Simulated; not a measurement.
## Geometry relaxation, with input and output: C2H2OSi

C2H2OSi, computed with RKS PBE0-D4/def2-TZVP.

Figures and captions count atoms from 1; the log counts them from 0 in places.

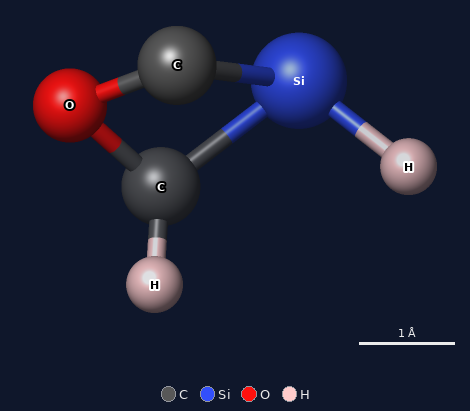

Figure 1. The structure as given in the input (ball-and-stick view, seen at a tilt). Bond lengths as drawn: C–H 1.11 Å, C–O 1.32 to 1.44 Å, C–Si 1.86 to 1.96 Å and H–Si 1.53 Å.

## Summary

```tsv
quantity	value
outcome	converged
total energy	−12019.4132 eV
mean-field energy	−12019.3096 eV
dispersion energy	−0.1036 eV
SCF solution under orbital rotations	stable
largest force (length of the vector) at the end	0.002 eV/Å
dipole moment	1.59 D
hardware	2 threads of Arm Neoverse V1, 23 GiB of memory available, shared host
wall time	28 s (CPU time 53 s)
peak memory	0.25 GiB
```

## Input
```yaml
crystal:
  periodic: [false, false, false]
  atoms:
    - {symbol: C, position_ang: [-0.130147, 0.450943, -0.783882]}
    - {symbol: Si, position_ang: [1.662372, 0.273712, -0.329623]}
    - {symbol: C, position_ang: [0.158965, -0.534678, 0.637199]}
    - {symbol: O, position_ang: [-0.807842, 0.354422, 0.479515]}
    - {symbol: H, position_ang: [-0.731633, -0.010361, -1.591655]}
    - {symbol: H, position_ang: [2.151985, -0.685050, -1.417085]}
basis:
  gaussian: {orbitals: def2-TZVP}
hamiltonian: {xc: pbe0, dispersion: d4}
relax: {f_tol: 0.005, max_steps: 200}
```

Command:
```bash
dft run in.yaml --threads 2 --pin off --events-out ev --progress --plain --max-ram 4352MiB
```

## What the program printed
```
Functional definition: PBE0
  name "PBE0"
  cite "Adamo & Barone, J. Chem. Phys. 110, 6158 (1999) doi:10.1063/1.478522"
  cite "Perdew, Burke & Ernzerhof, Phys. Rev. Lett. 77, 3865 (1996) doi:10.1103/PhysRevLett.77.3865"
  parent pbe
  parameter a = 0.25
  parameter kappa = 0.804
  parameter beta = 0.06672455060314922
  exchange = (1 - a)*pbe_x(kappa = kappa, mu = beta*pi^2/3) + a*exact_x
  correlation = pbe_c(beta = beta)
867 factors; their error is unknown
mean field evaluation 1: about -12014.1103 eV, gradient 4.3e1 eV
mean field evaluation 2: about -11997.6763 eV, gradient 8.8e1 eV
mean field evaluation 4: about -12019.0242 eV, gradient 1.1e1 eV
mean field evaluation 8: about -12019.2359 eV, gradient 9.3e-2 eV
mean field evaluation 16: about -12019.2710 eV, gradient 1.8e-4 eV
mean field -12019.27095590 eV, -441.7000606747 hartree, gradient 8.5e-6 eV, S^2 0.000000; 0 other end points of the search recorded, 0 dependent functions left out
the calculation of the forces begins
reference -12019.27098095 eV, -441.7000615953 hartree; 18, 18 occupied and 124, 124 virtual orbitals, 867 factors
relax step   1: F+E_penalty+E_count = -12019.37463600 eV  Δ(F+E_penalty+E_count) = +0.000e0 eV  max|allowed force component| = 9.303e-1 eV/Å  Δτ_max = 0.0000 Å  (32 SCF iters, accepted)
these checks for a lower state are left out or cut short: starts, cluster_reference, orbital_swaps, neighbouring_geometries, increment
867 factors; their error is unknown
mean field -12019.29797532 eV, -441.7010536202 hartree, gradient 7.9e-6 eV, S^2 0.000000; 0 other end points of the search recorded, 0 dependent functions left out
the calculation of the forces begins
reference -12019.29800028 eV, -441.7010545377 hartree; 18, 18 occupied and 124, 124 virtual orbitals, 867 factors
relax step   2: F+E_penalty+E_count = -12019.40173617 eV  Δ(F+E_penalty+E_count) = -2.710e-2 eV  max|allowed force component| = 3.980e-1 eV/Å  Δτ_max = 0.0306 Å  (36 SCF iters, accepted)
these checks for a lower state are left out or cut short: starts, cluster_reference, orbital_swaps, neighbouring_geometries, increment
867 factors; their error is unknown
mean field evaluation 32: about -12019.3066 eV, gradient 7.1e-3 eV
mean field -12019.30659583 eV, -441.7013704180 hartree, gradient 8.1e-6 eV, S^2 0.000000; 0 other end points of the search recorded, 0 dependent functions left out
the calculation of the forces begins
reference -12019.30662077 eV, -441.7013713347 hartree; 18, 18 occupied and 124, 124 virtual orbitals, 867 factors
relax step   3: F+E_penalty+E_count = -12019.41030300 eV  Δ(F+E_penalty+E_count) = -8.567e-3 eV  max|allowed force component| = 9.979e-2 eV/Å  Δτ_max = 0.0152 Å  (36 SCF iters, accepted)
these checks for a lower state are left out or cut short: starts, cluster_reference, orbital_swaps, neighbouring_geometries, increment
867 factors; their error is unknown
mean field -12019.30822723 eV, -441.7014303711 hartree, gradient 7.9e-6 eV, S^2 0.000000; 0 other end points of the search recorded, 0 dependent functions left out
the calculation of the forces begins
reference -12019.30825217 eV, -441.7014312875 hartree; 18, 18 occupied and 124, 124 virtual orbitals, 867 factors
relax step   4: F+E_penalty+E_count = -12019.41189446 eV  Δ(F+E_penalty+E_count) = -1.591e-3 eV  max|allowed force component| = 6.485e-2 eV/Å  Δτ_max = 0.0083 Å  (36 SCF iters, accepted)
these checks for a lower state are left out or cut short: starts, cluster_reference, orbital_swaps, neighbouring_geometries, increment
867 factors; their error is unknown
mean field -12019.30923204 eV, -441.7014672970 hartree, gradient 7.9e-6 eV, S^2 0.000000; 0 other end points of the search recorded, 0 dependent functions left out
the calculation of the forces begins
reference -12019.30925697 eV, -441.7014682132 hartree; 18, 18 occupied and 124, 124 virtual orbitals, 867 factors
relax step   5: F+E_penalty+E_count = -12019.41284909 eV  Δ(F+E_penalty+E_count) = -9.546e-4 eV  max|allowed force component| = 3.656e-2 eV/Å  Δτ_max = 0.0104 Å  (36 SCF iters, accepted)
these checks for a lower state are left out or cut short: starts, cluster_reference, orbital_swaps, neighbouring_geometries, increment
867 factors; their error is unknown
mean field -12019.30950949 eV, -441.7014774933 hartree, gradient 7.8e-6 eV, S^2 0.000000; 0 other end points of the search recorded, 0 dependent functions left out
the calculation of the forces begins
reference -12019.30953441 eV, -441.7014784091 hartree; 18, 18 occupied and 124, 124 virtual orbitals, 867 factors
relax step   6: F+E_penalty+E_count = -12019.41311103 eV  Δ(F+E_penalty+E_count) = -2.619e-4 eV  max|allowed force component| = 1.791e-2 eV/Å  Δτ_max = 0.0077 Å  (37 SCF iters, accepted)
these checks for a lower state are left out or cut short: starts, cluster_reference, orbital_swaps, neighbouring_geometries, increment
867 factors; their error is unknown
mean field -12019.30957487 eV, -441.7014798959 hartree, gradient 7.9e-6 eV, S^2 0.000000; 0 other end points of the search recorded, 0 dependent functions left out
the calculation of the forces begins
reference -12019.30959979 eV, -441.7014808115 hartree; 18, 18 occupied and 124, 124 virtual orbitals, 867 factors
relax step   7: F+E_penalty+E_count = -12019.41317822 eV  Δ(F+E_penalty+E_count) = -6.718e-5 eV  max|allowed force component| = 1.262e-2 eV/Å  Δτ_max = 0.0040 Å  (35 SCF iters, accepted)
these checks for a lower state are left out or cut short: starts, cluster_reference, orbital_swaps, neighbouring_geometries, increment
867 factors; their error is unknown
mean field evaluation 64: about -12019.2745 eV, gradient 2.1e-4 eV
mean field -12019.30957880 eV, -441.7014800401 hartree, gradient 7.8e-6 eV, S^2 0.000000; 0 other end points of the search recorded, 0 dependent functions left out
the calculation of the forces begins
reference -12019.30960371 eV, -441.7014809556 hartree; 18, 18 occupied and 124, 124 virtual orbitals, 867 factors
relax step   8: F+E_penalty+E_count = -12019.41318285 eV  Δ(F+E_penalty+E_count) = -4.630e-6 eV  max|allowed force component| = 1.464e-2 eV/Å  Δτ_max = 0.0016 Å  (36 SCF iters, accepted)
these checks for a lower state are left out or cut short: starts, cluster_reference, orbital_swaps, neighbouring_geometries, increment
867 factors; their error is unknown
mean field -12019.30959531 eV, -441.7014806470 hartree, gradient 7.8e-6 eV, S^2 0.000000; 0 other end points of the search recorded, 0 dependent functions left out
the calculation of the forces begins
reference -12019.30962022 eV, -441.7014815623 hartree; 18, 18 occupied and 124, 124 virtual orbitals, 867 factors
relax step   9: F+E_penalty+E_count = -12019.41320165 eV  Δ(F+E_penalty+E_count) = -1.880e-5 eV  max|allowed force component| = 9.412e-3 eV/Å  Δτ_max = 0.0017 Å  (37 SCF iters, accepted)
these checks for a lower state are left out or cut short: starts, cluster_reference, orbital_swaps, neighbouring_geometries, increment
867 factors; their error is unknown
mean field -12019.30959505 eV, -441.7014806375 hartree, gradient 7.8e-6 eV, S^2 0.000000; 0 other end points of the search recorded, 0 dependent functions left out
the calculation of the forces begins
reference -12019.30961996 eV, -441.7014815529 hartree; 18, 18 occupied and 124, 124 virtual orbitals, 867 factors
relax step  10: F+E_penalty+E_count = -12019.41320249 eV  Δ(F+E_penalty+E_count) = -8.373e-7 eV  max|allowed force component| = 1.045e-2 eV/Å  Δτ_max = 0.0007 Å  (37 SCF iters, accepted)
these checks for a lower state are left out or cut short: starts, cluster_reference, orbital_swaps, neighbouring_geometries, increment
867 factors; their error is unknown
mean field -12019.30959924 eV, -441.7014807915 hartree, gradient 7.8e-6 eV, S^2 0.000000; 0 other end points of the search recorded, 0 dependent functions left out
the calculation of the forces begins
reference -12019.30962415 eV, -441.7014817068 hartree; 18, 18 occupied and 124, 124 virtual orbitals, 867 factors
relax step  11: F+E_penalty+E_count = -12019.41320480 eV  Δ(F+E_penalty+E_count) = -2.312e-6 eV  max|allowed force component| = 1.735e-3 eV/Å  Δτ_max = 0.0003 Å  (37 SCF iters, accepted)
867 factors; their error is unknown
mean field evaluation 96: about -12019.3096 eV, gradient 7.8e-6 eV
```

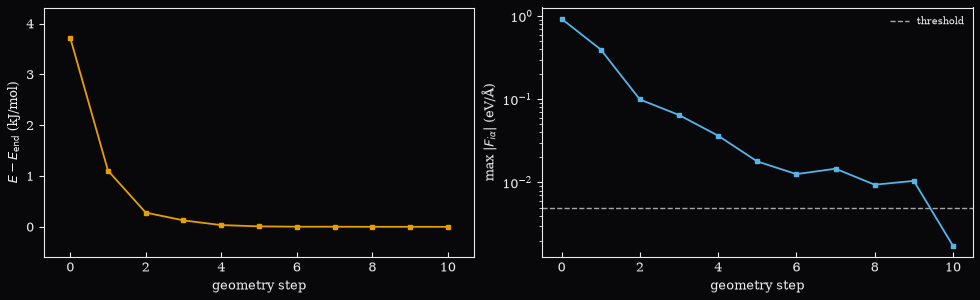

Figure 2. Progress of the relaxation, step by step (the first geometry is step 0 here and step 1 in the log).

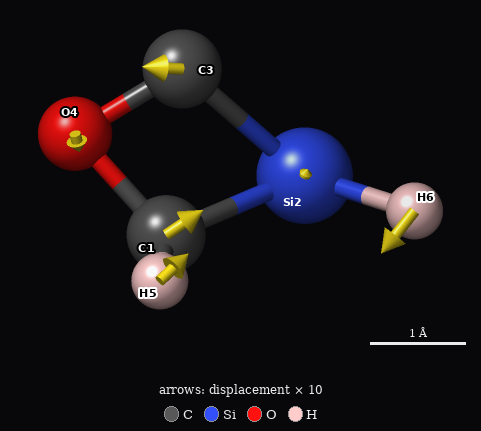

Figure 3. The starting structure with the displacements as yellow arrows, magnified 10 times (ball-and-stick view, seen at a tilt). The two geometries are laid on each other by the best rigid fit. H6 moves most after the best rigid fit: 0.057 Å. Largest moves by element: H 0.057 Å, C 0.048 Å, O 0.024 Å, Si 0.010 Å. Among the contacts that change: C1–Si2 1.858 → 1.823 Å, Si2–C3 1.962 → 1.995 Å, C3–O4 1.323 → 1.297 Å, C1–H5 1.108 → 1.088 Å. Among the angles that change: C1–Si2–H6 101.2° → 99.1°. After 10 geometry steps the energy has fallen by 3.72 kJ/mol. Largest force component: 0.93 eV/Å at the start, 0.0017 eV/Å at the end. (Atoms are counted from 1 in the order of the input.)

```
mean field -12019.30959924 eV, -441.7014807915 hartree, gradient 7.8e-6 eV, S^2 0.000000; 1 other end points of the search recorded, 0 dependent functions left out
the calculation of the forces begins
reference -12019.30962415 eV, -441.7014817068 hartree; 18, 18 occupied and 124, 124 virtual orbitals, 867 factors
Total energy: -12019.41322971 eV, -441.7052891408 hartree
Atom 0 at    -0.097337     0.417016    -0.776982 Å, force    -0.000400    -0.000023     0.000245 eV/Å
Atom 1 at     1.662830     0.264817    -0.327354 Å, force    -0.000921    -0.000085     0.000310 eV/Å
Atom 2 at     0.114438    -0.531854     0.645993 Å, force    -0.000737     0.000875    -0.000413 eV/Å
Atom 3 at    -0.798242     0.372885     0.467627 Å, force     0.001735    -0.000702    -0.000116 eV/Å
Atom 4 at    -0.695354    -0.026285    -1.570460 Å, force     0.000414    -0.000104     0.000019 eV/Å
Atom 5 at     2.117365    -0.647592    -1.444354 Å, force    -0.000091     0.000040    -0.000045 eV/Å
Dipole moment:     0.022515     0.056622    -0.325595 e Å
```

## Trajectory as extended XYZ (Å, eV, eV/Å), 11 frames, from step=1 to step=11
```
6
Properties=species:S:1:pos:R:3:forces:R:3 step=1 energy=-12019.37464
C    -0.1301    0.4509   -0.7839    0.0490  -0.4750   0.1436
Si    1.6624    0.2737   -0.3296   -0.4418  -0.0860  -0.2548
C     0.1590   -0.5347    0.6372   -0.6957   0.6035  -0.2227
O    -0.8078    0.3544    0.4795    0.9303  -0.4935  -0.3250
H    -0.7316   -0.0104   -1.5917    0.2950   0.2395   0.4747
H     2.1520   -0.6851   -1.4171   -0.1367   0.2115   0.1843
6
Properties=species:S:1:pos:R:3:forces:R:3 step=2 energy=-12019.40174
C    -0.1185    0.4388   -0.7876    0.2044  -0.2258   0.2491
Si    1.6569    0.2698   -0.3236   -0.1972  -0.0243  -0.2227
C     0.1472   -0.5387    0.6321   -0.3697   0.3980  -0.0920
O    -0.7911    0.3646    0.4712    0.2774  -0.3177  -0.1111
H    -0.7185   -0.0191   -1.5797    0.0855   0.1132   0.1357
H     2.1278   -0.6664   -1.4180   -0.0004   0.0566   0.0409
6
Properties=species:S:1:pos:R:3:forces:R:3 step=3 energy=-12019.41030
C    -0.1087    0.4285   -0.7821    0.0863  -0.0347   0.0737
Si    1.6525    0.2657   -0.3304    0.0623   0.0922  -0.0098
C     0.1388   -0.5300    0.6412   -0.0998  -0.0384  -0.0334
O    -0.7945    0.3593    0.4633   -0.0221   0.0519   0.0896
H    -0.7057   -0.0149   -1.5727   -0.0437  -0.0456  -0.0838
H     2.1212   -0.6596   -1.4248    0.0170  -0.0254  -0.0363
6
Properties=species:S:1:pos:R:3:forces:R:3 step=4 energy=-12019.41189
C    -0.1072    0.4245   -0.7806    0.0648  -0.0240   0.0154
Si    1.6537    0.2663   -0.3311    0.0562   0.0390  -0.0030
C     0.1311   -0.5328    0.6402   -0.0379  -0.0110  -0.0019
O    -0.7928    0.3656    0.4665   -0.0639   0.0210   0.0510
H    -0.7064   -0.0174   -1.5726   -0.0230  -0.0147  -0.0302
H     2.1253   -0.6571   -1.4280    0.0037  -0.0103  -0.0313
6
Properties=species:S:1:pos:R:3:forces:R:3 step=5 energy=-12019.41285
C    -0.1030    0.4184   -0.7782    0.0275  -0.0005  -0.0267
Si    1.6573    0.2650   -0.3300    0.0318   0.0031  -0.0020
C     0.1213   -0.5334    0.6436   -0.0136   0.0070   0.0070
O    -0.7944    0.3718    0.4681   -0.0366  -0.0109   0.0171
H    -0.7034   -0.0209   -1.5725   -0.0007  -0.0006   0.0145
H     2.1259   -0.6519   -1.4365   -0.0084   0.0018  -0.0099
6
Properties=species:S:1:pos:R:3:forces:R:3 step=6 energy=-12019.41311
C    -0.0995    0.4156   -0.7772    0.0177   0.0114  -0.0177
Si    1.6606    0.2642   -0.3285    0.0073  -0.0023  -0.0006
C     0.1160   -0.5329    0.6467   -0.0102   0.0135  -0.0031
O    -0.7964    0.3739    0.4676   -0.0099  -0.0179   0.0124
H    -0.6993   -0.0236   -1.5718    0.0002  -0.0047   0.0105
H     2.1224   -0.6482   -1.4423   -0.0052   0.0001  -0.0016
6
Properties=species:S:1:pos:R:3:forces:R:3 step=7 energy=-12019.41318
C    -0.0976    0.4157   -0.7769   -0.0010   0.0059  -0.0094
Si    1.6620    0.2645   -0.3278    0.0061  -0.0040   0.0016
C     0.1144   -0.5323    0.6474   -0.0079   0.0126  -0.0083
O    -0.7977    0.3737    0.4673    0.0032  -0.0122   0.0086
H    -0.6965   -0.0252   -1.5712    0.0015  -0.0031   0.0057
H     2.1191   -0.6473   -1.4444   -0.0019   0.0008   0.0017
6
Properties=species:S:1:pos:R:3:forces:R:3 step=8 energy=-12019.41318
C    -0.0980    0.4169   -0.7765    0.0146  -0.0037  -0.0129
Si    1.6623    0.2646   -0.3280   -0.0002  -0.0032   0.0062
C     0.1141   -0.5322    0.6469    0.0015   0.0102  -0.0085
O    -0.7981    0.3734    0.4675   -0.0047  -0.0059   0.0120
H    -0.6952   -0.0260   -1.5707   -0.0067   0.0000   0.0012
H     2.1187   -0.6476   -1.4447   -0.0045   0.0027   0.0021
6
Properties=species:S:1:pos:R:3:forces:R:3 step=9 energy=-12019.41320
C    -0.0973    0.4167   -0.7769    0.0094   0.0011   0.0011
Si    1.6630    0.2646   -0.3270   -0.0055  -0.0002  -0.0037
C     0.1141   -0.5318    0.6465    0.0021  -0.0004  -0.0028
O    -0.7981    0.3731    0.4675   -0.0054   0.0004   0.0023
H    -0.6950   -0.0265   -1.5707   -0.0013  -0.0007   0.0013
H     2.1170   -0.6472   -1.4449    0.0007  -0.0004   0.0017
6
Properties=species:S:1:pos:R:3:forces:R:3 step=10 energy=-12019.41320
C    -0.0972    0.4170   -0.7770   -0.0105  -0.0001   0.0009
Si    1.6626    0.2649   -0.3274    0.0084  -0.0005   0.0023
C     0.1145   -0.5318    0.6460   -0.0007  -0.0009   0.0000
O    -0.7983    0.3728    0.4677    0.0027   0.0010  -0.0041
H    -0.6951   -0.0263   -1.5706    0.0000   0.0000   0.0010
H     2.1171   -0.6476   -1.4443    0.0001   0.0005  -0.0001
6
Properties=species:S:1:pos:R:3:forces:R:3 step=11 energy=-12019.41321
C    -0.0973    0.4170   -0.7770   -0.0004   0.0000   0.0002
Si    1.6628    0.2648   -0.3274   -0.0009  -0.0001   0.0003
C     0.1144   -0.5319    0.6460   -0.0007   0.0009  -0.0004
O    -0.7982    0.3729    0.4676    0.0017  -0.0007  -0.0001
H    -0.6954   -0.0263   -1.5705    0.0004  -0.0001   0.0000
H     2.1174   -0.6476   -1.4444   -0.0001   0.0000   0.0000
```

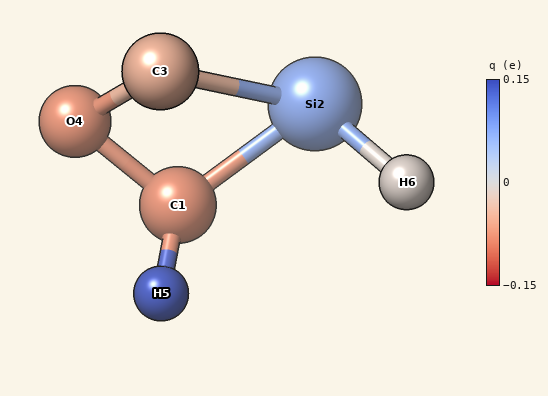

Figure 4. Mulliken charges, as the colour of each atom (ball-and-stick view, seen on its broad side; atoms are numbered from 1 in the order of the input). By element: C −0.08 to −0.05, Si +0.08, O −0.08 and H −0.01 to +0.14 e.
